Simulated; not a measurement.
# A series of single points on Al$_{4}$N$_{4}$F

System: Al$_{4}$N$_{4}$F (slab, 18 atoms in the cell).
Method: DFT PBE, scalar-relativistic, plane waves, PAW, PAW set soft_1, no spin polarisation.

The 5 runs differ only in the geometry, by a shift of atoms along one path in a fixed cell. The shift s is measured from run 3: F17 moves along the Cartesian direction (0.00, 0.00, 1.00), and F18 with it in fixed proportion. The structure derives from an entry of the Crystallography Open Database.

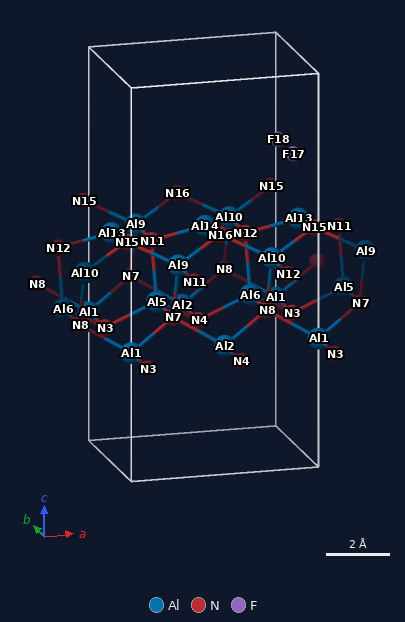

Figure 1. The structure of run 3 (ball-and-stick view of the cell of the calculation, with the vacuum cut short, seen slightly off an axis; neighbours outside the cell are drawn fainter; atoms are numbered from 1 in the order of the input). An atom can appear more than once, as a periodic image.

### Input of run 3
```yaml
crystal:
  lattice:
    - [6.2595366891, 0.0, 0.0]
    - [0.0, 5.0173032416, 0.0]
    - [0.0, 0.0, 21.5620320374]
  atoms:
    - { symbol: Al, position: [0.0, 0.998271495, 0.1855112725] }
    - { symbol: Al, position: [0.5, 0.998271495, 0.1855112725] }
    - { symbol: "N", position: [0.0, 0.616728505, 0.1855112725] }
    - { symbol: "N", position: [0.5, 0.616728505, 0.1855112725] }
    - { symbol: Al, position: [0.25, 0.498271495, 0.2274129957] }
    - { symbol: Al, position: [0.75, 0.498271495, 0.2274129957] }
    - { symbol: "N", position: [0.25, 0.116728505, 0.2274129957] }
    - { symbol: "N", position: [0.75, 0.116728505, 0.2274129957] }
    - { symbol: Al, position: [0.25, 0.9915197268, 0.3162275395] }
    - { symbol: Al, position: [0.75, 0.9915197268, 0.3162275395] }
    - { symbol: "N", position: [0.25, 0.6143669407, 0.3150883378] }
    - { symbol: "N", position: [0.75, 0.6143669407, 0.3150883378] }
    - { symbol: Al, position: [0.0, 0.4624332482, 0.3419612719] }
    - { symbol: Al, position: [0.5, 0.4624332482, 0.3419612719] }
    - { symbol: "N", position: [0.0, 0.1112303993, 0.3507105464] }
    - { symbol: "N", position: [0.5, 0.1112303993, 0.3507105464] }
    - { symbol: F, position: [0.875, 0.0487931175, 0.4712928735] }
    - { symbol: F, position: [0.875, 0.4051598575, 0.4712928735] }
basis:
  ecutwfc: 420
kpoints:
  mp_grid: { grid: [5, 6, 1] }
hamiltonian:
  xc: pbe
  pseudopotentials: { kind: paw, paw: { folder: soft_1 } }
scf:
  occupations: { method: gaussian, width: 0.05 }
output:
  forces: true
  eigenvalues: true
efield:
  axis: 3
  dipole_correction: true
  ramp_width: 0.04
```

Command:
```bash
dft run input.yaml --threads 1 --pin off --max-ram 3072MiB --backend cpu --events-out ev --progress --plain --runs-dir out
```

Run 4 differs from it as follows:
```diff
-    - { symbol: F, position: [0.875, 0.0487931175, 0.4712928735] }
-    - { symbol: F, position: [0.875, 0.4051598575, 0.4712928735] }
+    - { symbol: F, position: [0.875, 0.0487931175, 0.4898440007] }
+    - { symbol: F, position: [0.875, 0.4051598575, 0.4898440007] }
```

### Results, with one run withheld

```tsv
run	shift s of F17 (Å)	free energy per atom, from the lowest run given (meV)	force along the path (eV/Å)
1	−0.8400	0.00	−1.097
2	−0.5200	13.94	−0.616
3	0.0000	28.00	−0.416
4	0.4000	?	?
5	1.0000	45.71	−0.226
```

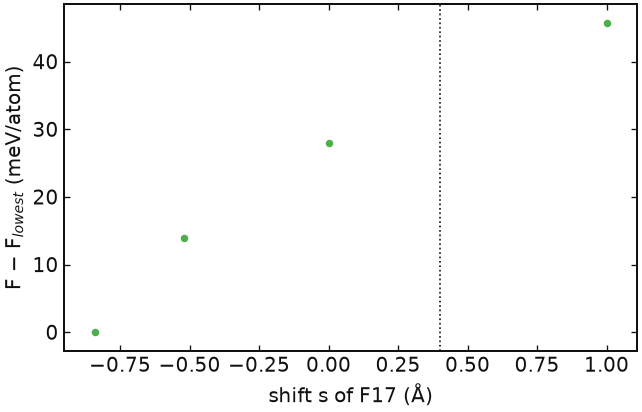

Figure 2. Free energy per atom of the runs given; the dotted line marks run 4.

Estimate the energy of run 4 from the others.

A quadratic polynomial in the coordinate, fitted to the 4 runs given, misses them by at most 1.16 meV per atom. With x = s + 0.0900, it reads F = 26.268 + 27.511 x − 8.9634 x² (meV per atom). At run 4 it gives 37.60 meV per atom, and the run itself gives 36.41. The slope of the fit gives a force −dF/ds of −0.337 eV/Å along the path (summed over the atoms that move), and the printed forces give −0.338 eV/Å. The fit has no minimum inside this range. The fit misses that run by 1.19 meV per atom.

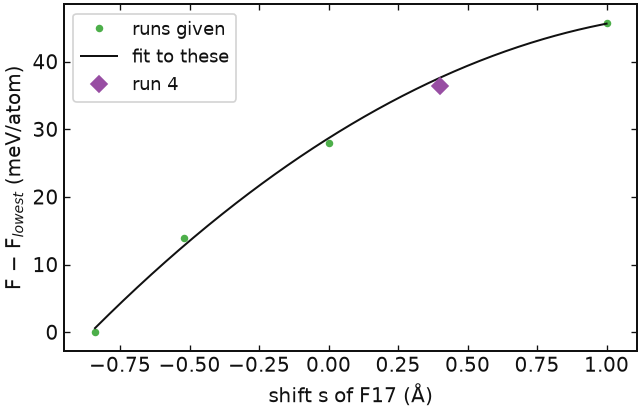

Figure 3. The fit and the withheld run.

### Output, shortened to warnings, some set-up lines, iterations and results (run 4)
```
Basis set: ecut = 420 eV, 13309 PW (Γ), exchange–correlation on 90×72×300 points (8 copies of the dense FFT grid, shifted against one another)
Symmetry: 1 space group operations
k-points: 16 of 30 (time reversal used)
[...]
SCF iter   1: F=—  HF=-9021.320920 eV  |F-HF|=—  |Δ(HF+E_count)|=         —  Δρ=1.00e-1  dr2=8.59e1  ethr=3.10e-3  p=0.000 e·Å  D=3.62e-7 V/Å  ΔV_dip=-0.00 eV  …
SCF iter   2: F=—  HF=-9003.785485 eV  |F-HF|=—  |Δ(HF+E_count)|=    1.75e1  Δρ=7.51e-2  dr2=5.48e1  ethr=3.10e-3  p=-0.237 e·Å  D=-6.33e-2 V/Å  ΔV_dip=1.37 eV  …
SCF iter   3: F=—  HF=-9014.562884 eV  |F-HF|=—  |Δ(HF+E_count)|=    1.08e1  Δρ=1.39e-1  dr2=3.66e2  ethr=3.10e-3  p=-1.112 e·Å  D=-2.97e-1 V/Å  ΔV_dip=6.41 eV  …
SCF iter   4: F=—  HF=-8996.884409 eV  |F-HF|=—  |Δ(HF+E_count)|=    1.77e1  Δρ=2.42e-2  dr2=4.25e0  ethr=3.10e-3  p=-0.249 e·Å  D=-6.67e-2 V/Å  ΔV_dip=1.44 eV  …
SCF iter   5: F=—  HF=-8996.108418 eV  |F-HF|=—  |Δ(HF+E_count)|=   7.76e-1  Δρ=2.10e-2  dr2=1.73e0  ethr=3.10e-3  p=-0.432 e·Å  D=-1.15e-1 V/Å  ΔV_dip=2.49 eV  …
[... 14 lines ...]
SCF iter  20: F=—  HF=-8995.844694 eV  |F-HF|=—  |Δ(HF+E_count)|=   5.98e-6  Δρ=8.94e-6  dr2=5.02e-7  ethr=2.72e-9  p=-0.711 e·Å  D=-1.90e-1 V/Å  ΔV_dip=4.09 eV  …
SCF iter  21: F=—  HF=-8995.844696 eV  |F-HF|=—  |Δ(HF+E_count)|=   2.05e-6  Δρ=6.86e-6  dr2=2.67e-7  ethr=6.43e-10  p=-0.711 e·Å  D=-1.90e-1 V/Å  ΔV_dip=4.09 eV  …
SCF iter  22: F=—  HF=-8995.844696 eV  |F-HF|=—  |Δ(HF+E_count)|=   7.06e-7  Δρ=5.06e-6  dr2=2.19e-7  ethr=3.42e-10  p=-0.711 e·Å  D=-1.90e-1 V/Å  ΔV_dip=4.09 eV  …
SCF iter  23: F=-8995.844697 eV  HF=-8995.844697 eV  |F-HF|=3.21e-7  |Δ(HF+E_count)|=   4.52e-7  Δρ=2.28e-6  dr2=3.92e-8  ethr=1.28e-10  p=-0.711 e·Å  D=-1.90e-1 V/Å  …
SCF 1 converged in 23 iterations: F = -8995.844697 eV  dr2 = 3.92e-8
SCF converged after 23 iterations
Free energy (F): -8995.844697 eV
Harris-Foulkes:  -8995.844697 eV  (|F-HF|=3.21e-7)
Internal energy: -8995.827260 eV  (E = F + TS)
E sigma→0 (E₀):  -8995.835978 eV
Entropy (-TS):   -0.017437 eV (-0.969 meV/atom)
Fermi energy:    -3.154663 eV
Dipole field:    D = -0.189882 V/Å  (p = -0.710599 e·Å, saw-weighted, corrected)
Work function:   Φ+ = 8.9328 eV   Φ− = 4.8385 eV
Levels:          The Fermi level and band energies are counted from a zero that moves with the ramp; work functions are not
--- Per-component energies (eV) ---
  E_band       = -683.872429
  E_kinetic    = 1608.886112
  E_local      = -30031.645320  (includes V_loc(G=0)·N_el)
  E_nonlocal   = 532.107607
  E_hartree    = 14289.936195
  E_xc         = -931.478307
  E_vxc        = -1033.024864  (∫ρ·V_xc dr)
  E_paw        = -5186.529270  (= ΣΔE_a)
  E_vpaw       = -330.934898  (= ΣTr[D̂ρ^β])
  E_aug_tail   = 0.008186  (compensation charges beyond the density's cutoff)
  E_efield     = 0.067465  (sawtooth field / dipole correction)
  E_vefield    = -9.147258  (∫n·V_field dr)
  E_ewald      = 10722.820071
  E_smearing   = -0.017437  (= −TS)
  E_closure    = 0.000000  (closes the sum)
  Σ components = -8995.844697   (vs F -8995.844697, Δ=0.00e0)
--- Forces (eV/Å), atoms counted from 1 ---
  atom   1  Al     0.00234009    -1.59484278     2.24730347
  atom   2  Al    -0.00211129    -1.59687450     2.24674115
  atom   3  N      0.00187207     0.75126131     0.72141527
  atom   4  N     -0.00142156     0.74361576     0.72008684
  atom   5  Al     0.00364983     0.79441231    -1.64904560
  atom   6  Al    -0.00454644     0.80707211    -1.62949148
  atom   7  N     -0.01909607     0.11205070    -1.34565409
  atom   8  N      0.01905133     0.11676667    -1.34526870
  atom   9  Al     0.04842224    -0.08962250     0.38693024
  atom  10  Al    -0.04492848    -0.11364938     0.47275272
  atom  11  N     -0.00984071    -0.06607085    -0.30771135
  atom  12  N      0.00516262    -0.06930063    -0.38216088
  atom  13  Al    -0.11722746     0.17277816     0.95421093
  atom  14  Al     0.08141856     0.07926446     0.62591832
  atom  15  N      0.08233390    -0.11055513    -0.80375049
  atom  16  N     -0.05288554    -0.03721252    -0.57425476
  atom  17  F     -0.01116361     2.10279853    -0.03884994
  atom  18  F      0.01893835    -2.00194754    -0.29924853
  max |Σ_I F_I| component: 7.69e-5 eV/Å
```

Timing: 5 timed runs behind this (PBE single point; inputs of 18 atoms) took 1.9 to 2.4 min of wall time each (median 2 min), on one thread of Arm Neoverse V1. The hosts were shared with other jobs. The program was a development build.
